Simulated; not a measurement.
# Angle-resolved view of bilayer CdCl2, part 2 of 4

Wanted: the bands by layer, the work function or ionisation potential, and valence spectra of bilayer CdCl2. Spin–orbit coupling is left out of the bands unless a step names it.

DFT, LDA, plane-wave PAW, default files, scalar-relativistic.

So far, gap on the k-mesh (eV): step 2 (the crystal that the slab is cut from) 2.71.

### 3. Relaxing the atoms

System of this step: CdCl2. The cell holds 6 atoms: 4 Cl and 2 Cd. Its edges and angles: a = 4.077 Å, b = 4.077 Å, c = 23.221 Å, α = 90.0°, β = 90.0°, γ = 90.0°. It derives from CdCl2. How the cell was made: sheets cut from a layered crystal; 2 sheets. Regions: L1, 1 atom (1 Cl); L2, 1 atom (1 Cd); L3, 1 atom (1 Cl); mid, 1 atom (1 Cl); rest, 2 atoms (1 Cd and 1 Cl). Vacuum lies along c.

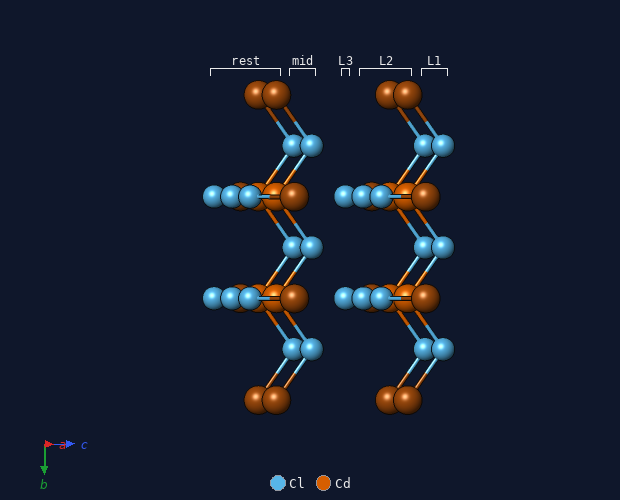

The cell of this step (chlorine blue, cadmium orange). 2×2×1 cells are drawn. Some periodic images of atoms are drawn too.

Levels and vacuum steps follow bond lengths, so the atoms are relaxed first. A dispersion term is on, which sets the spacing of the sheets. Its parameters are those fitted for PBE, a rough choice beside LDA, which binds strongly by itself.

Contents of input.yaml:

```yaml
crystal:
  lattice:
    - [4.07707569, 0.0, 0.0]
    - [0.0, 4.07707569, 0.0]
    - [0.0, 0.0, 23.2214129811]
  atoms:
    - { symbol: Cl, position: [0.5, 0.0, 0.677022238] }
    - { symbol: Cd, position: [0.5, 0.5, 0.615121236] }
    - { symbol: Cl, position: [0.0, 0.5, 0.553220234] }
    - { symbol: Cl, position: [0.5, 0.0, 0.446779766] }
    - { symbol: Cd, position: [0.5, 0.5, 0.384878764] }
    - { symbol: Cl, position: [0.0, 0.5, 0.322977762] }
kpoints:
  mp_grid: { grid: [6, 6, 1] }
scf:
  occupations: { method: fermi_dirac, width: 0.02 }
  n_extra_bands: 8
hamiltonian:
  xc: lda
  pseudopotentials: { kind: paw }
  dispersion: d3bj
output:
  forces: true
  write_potential: true
  volumetric_format: []
relax:
  f_tol: 0.03
  max_steps: 45
```

Started as:

```
dft run input.yaml --threads 4 --pin off --max-ram 8192MiB --backend cpu --events-out ev --progress --plain --runs-dir out
```

Numbers of over 12 decimals in the logs are rounded to 6 here.

Log:

```text
Warning: the engine holds no damping parameters fitted to this dispersion correction and functional, so the run takes those fitted to pbe (hamiltonian.dispersion, under Limitations)
[...]
Crystal: 6 atoms, lattice volume = 385.999 Å³
Basis set: ecut = 420 eV, 7557 PW (Γ)
Bands: 42, of which v1, the nominal top of the filled ones, is band 34 counted from 1 (33 counted from 0)
Symmetry: 8 space group operations
[...]
k-points: 10 of 36
[...]
SCF iter   1: F=—  HF=-20418.477580 eV  |F-HF|=—  |Δ(HF+E_count)|=         —  Δρ=4.80e-3  dr2=8.74e-2  ethr=1.77e-3  ⟨swp⟩=11.8  Hψ=2249  notcnv=0  defer=1
[...]
SCF iter   6: F=-20418.446416 eV  HF=-20418.446419 eV  |F-HF|=2.14e-6  |Δ(HF+E_count)|=   1.07e-6  Δρ=2.04e-5  dr2=2.92e-6  ethr=1.60e-8  ⟨swp⟩=8.2  Hψ=3176  notcnv=0
SCF 1 converged in 6 iterations: F = -20418.446416 eV  dr2 = 2.92e-6
[...]
relax step   1: F+E_penalty+E_count = -20418.44641648 eV  Δ(F+E_penalty+E_count) = +0.000e0 eV  max|allowed force component| = 4.522e-1 eV/Å  Δτ_max = 0.0000 Å  (6 SCF iters, dr2 threshold 2.25e-5 eV, accepted)
[...]
iter 1 solved again at ethr=8.48e-5 eV; its pass at ethr=3.10e-3 eV (dr2=5.77e-2 eV) is discarded
[...]
SCF iter   5: F=-20418.561816 eV  HF=-20418.561817 eV  |F-HF|=5.95e-7  |Δ(HF+E_count)|=   1.33e-5  Δρ=3.64e-5  dr2=5.08e-6  ethr=1.88e-8  ⟨swp⟩=11.0  Hψ=3735  notcnv=0
SCF 2 converged in 5 iterations: F = -20418.561816 eV  dr2 = 5.08e-6
relax step   2: F+E_penalty+E_count = -20418.56181644 eV  Δ(F+E_penalty+E_count) = -1.154e-1 eV  max|allowed force component| = 8.960e-2 eV/Å  Δτ_max = 0.1985 Å  (5 SCF iters, dr2 threshold 1.28e-5 eV, accepted)
SCF iter   1: F=—  HF=-20418.667240 eV  |F-HF|=—  |Δ(HF+E_count)|=         —  Δρ=5.71e-3  dr2=9.29e-2  ethr=1.57e-3  ⟨swp⟩=6.1  Hψ=1445  notcnv=0  defer=3
[...]
SCF iter   7: F=-20418.645377 eV  HF=-20418.645377 eV  |F-HF|=6.12e-9  |Δ(HF+E_count)|=   3.95e-7  Δρ=3.50e-6  dr2=4.77e-8  ethr=1.47e-10  ⟨swp⟩=9.7  Hψ=2874  notcnv=0
SCF 3 converged in 7 iterations: F = -20418.645377 eV  dr2 = 4.77e-8
relax step   3: F+E_penalty+E_count = -20418.64537705 eV  Δ(F+E_penalty+E_count) = -8.356e-2 eV  max|allowed force component| = 9.611e-2 eV/Å  Δτ_max = 0.1971 Å  (7 SCF iters, accepted)
[...]
relax step   4: F+E_penalty+E_count = -20418.68694514 eV  Δ(F+E_penalty+E_count) = -4.157e-2 eV  max|allowed force component| = 5.761e-2 eV/Å  Δτ_max = 0.1948 Å  (7 SCF iters, accepted)
[...]
relax step   5: F+E_penalty+E_count = -20418.68795055 eV  Δ(F+E_penalty+E_count) = -1.005e-3 eV  max|allowed force component| = 4.122e-3 eV/Å  Δτ_max = 0.0246 Å  (4 SCF iters, dr2 threshold 1.19e-6 eV, accepted)
[...]
SCF iter   2: F=-20418.687951 eV  HF=-20418.687951 eV  |F-HF|=1.23e-8  |Δ(HF+E_count)|=   6.93e-8  Δρ=4.73e-6  dr2=6.82e-8  ethr=1.47e-10  ⟨swp⟩=7.5  Hψ=2830  notcnv=0
SCF 6 converged in 2 iterations: F = -20418.687951 eV  dr2 = 6.82e-8
relax step   6: F+E_penalty+E_count = -20418.68795083 eV  Δ(F+E_penalty+E_count) = -2.793e-7 eV  max|allowed force component| = 4.352e-3 eV/Å  Δτ_max = 0.0000 Å  (2 SCF iters, accepted)
NSCF: frozen V_eff on 10 k-points
the band table was solved once a step of the walk had ended and its energy, with any forces and stress, was formed, with the checks that follow a solve (2391 applications of the Hamiltonian). They found nothing against the state; the energy, forces and stress were not computed again (output.eigenvalues in the input reference)
WARN: The output density's exchange-correlation potential varies sharply where the density is thin. Do not read a vacuum level from v_tot or v_xc, or from such a field of the output density. On a cell that repeats whose density bears no net charge and no dipole along the vacuum's axis use v_es (v_loc + v_h of the components); under efield.dipole_correction with no amplitude use v_es + v_field, which holds any externa [...]
SCF converged after 2 iterations
Free energy (F): -20418.687951 eV
[...]
Internal energy: -20418.687951 eV  (E = F + TS)
E sigma→0 (E₀):  -20418.687951 eV
Fermi energy:    -1.809985 eV
[...]
--- Forces (eV/Å), atoms counted from 1 ---
  atom   1  Cl     0.00000000     0.00000000    -0.00054037
  atom   2  Cd    -0.00000000     0.00000000     0.00093508
  atom   3  Cl     0.00000000     0.00000000     0.00435249
  atom   4  Cl     0.00000000     0.00000000    -0.00435249
  atom   5  Cd     0.00000000     0.00000000    -0.00093508
  atom   6  Cl     0.00000000     0.00000000     0.00054037
  max |Σ_I F_I| component: 7.41e-22 eV/Å
--- Band table (eV; the first three rows and the last of 10) ---
  k-point 0: bands = [... 30 lower, -3.7700, -3.6883, -3.3081, -3.3081, -0.3268, 0.7655, 2.3061, 2.9080, ... 4 higher]
  k-point 1: bands = [... 30 lower, -3.7532, -3.6451, -3.4635, -3.3855, 0.2160, 1.0086, 2.6995, 3.1679, ... 4 higher]
  k-point 2: bands = [... 30 lower, -3.7980, -3.7322, -3.5827, -3.5432, 0.9763, 1.1390, 3.4831, 3.9127, ... 4 higher]
  k-point 9: bands = [... 30 lower, -4.5800, -4.3549, -4.3153, -3.4363, 2.7261, 2.8353, 2.9762, 2.9762, ... 4 higher]
--- Relaxed structure (6 steps of the walk, 6 accepted, 0 SCFs on fresh bases) ---
  F+E_penalty+E_count = -20418.68795083 eV   max|allowed force component| = 4.352e-3 eV/Å
  atoms:
    - { symbol: Cl, position: [0.5, 0.0, 0.650539] }
    - { symbol: Cd, position: [0.5, 0.5, 0.592295] }
    - { symbol: Cl, position: [0, 0.5, 0.534921] }
    - { symbol: Cl, position: [0.5, 0.0, 0.465079] }
    - { symbol: Cd, position: [0.5, 0.5, 0.407705] }
    - { symbol: Cl, position: [0, 0.5, 0.349461] }
```

Run time: 12 s. Hardware: 4 threads of Intel Xeon at 2.60GHz (Ice Lake), shared host; peak memory 0.76 GiB.

Relaxation path:

| step | energy less that of the first step (eV) | largest force component (eV/Å) |
| --- | --- | --- |
| 1 | 0.0000 | 0.4522 |
| 2 | -0.1154 | 0.0896 |
| 3 | -0.1990 | 0.0961 |
| 4 | -0.2405 | 0.0576 |
| 5 | -0.2415 | 0.0041 |
| 6 | -0.2415 | 0.0044 |

The run keeps the 8 symmetry operations that it works with, so distortions that break them were not tested.

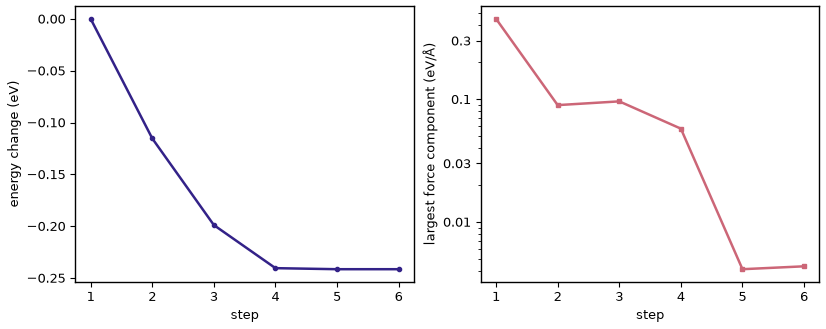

Energy and largest force along the relaxation.

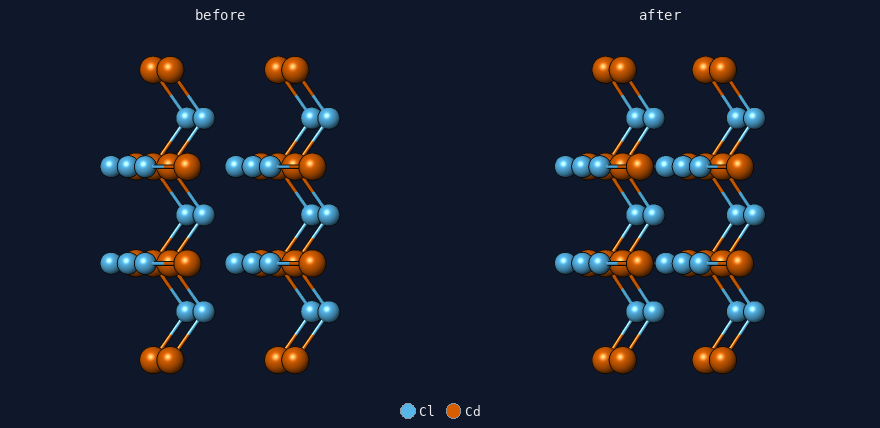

Before and after, at one scale.

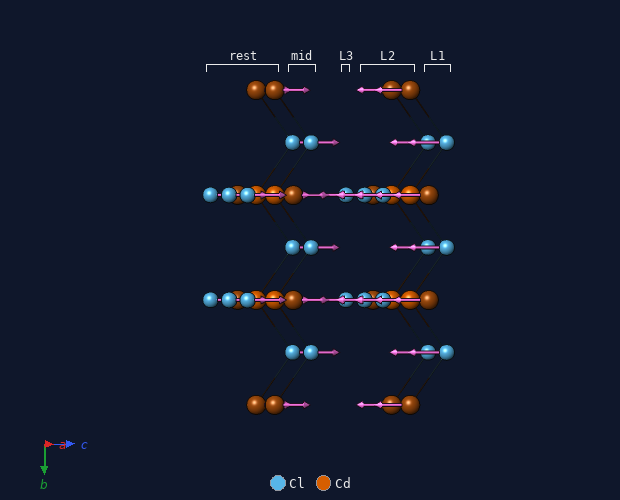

Displacements in the relaxation, exaggerated; the longest in the cell stands for 0.61 Å. 2×2×1 cells are drawn. Some periodic images of atoms are drawn too.

The atoms that moved most (Å):

| atom | dx | dy | dz | length |
| --- | --- | --- | --- | --- |
| Cl6 | 0.000 | 0.000 | 0.615 | 0.615 |
| Cl1 | 0.000 | 0.000 | -0.615 | 0.615 |
| Cd5 | 0.000 | 0.000 | 0.530 | 0.530 |
| Cd2 | 0.000 | 0.000 | -0.530 | 0.530 |
| Cl3 | 0.000 | 0.000 | -0.425 | 0.425 |
| Cl4 | 0.000 | 0.000 | 0.425 | 0.425 |

Final coordinates:

```xyz
6
Lattice="4.0771 0.0000 0.0000 0.0000 4.0771 0.0000 0.0000 0.0000 23.2214" Properties=species:S:1:pos:R:3
Cl    2.0385    0.0000   15.1064
Cd    2.0385    2.0385   13.7539
Cl    0.0000    2.0385   12.4216
Cl    2.0385    0.0000   10.7998
Cd    2.0385    2.0385    9.4675
Cl    0.0000    2.0385    8.1150
```

Numbers from this step:

| Quantity | Value |
| --- | --- |
| free energy | -20418.6880 eV |
| Fermi energy | -1.810 eV |
| gap on the k-mesh | 2.981 eV |
| ionisation potential, upper face | 7.798 eV |
| upper vacuum level less the lowest empty level (Kohn–Sham affinity) | 4.816 eV |
| ionisation potential, lower face | 7.798 eV |

Moves this large partly reflect the lattice, which isn't this functional's own: the parent crystal stands at -2.9 GPa.

(Continued in part 3 of 4.)

[Logs are printed without paths, hosts, clocks, repeated set-up lines and the standing remarks that a program may print on its own settings, such as how far it seeks lower states.]

[Hosts, paths, dates, database ids (printed as entryN), source tags and the programs' standing remarks are cut or masked in the printed files.]

[Maps of the electrostatic potential energy from the program leave out the sawtooth potential of an applied field or a dipole correction, so their vacuum need not be flat; work functions include it.]
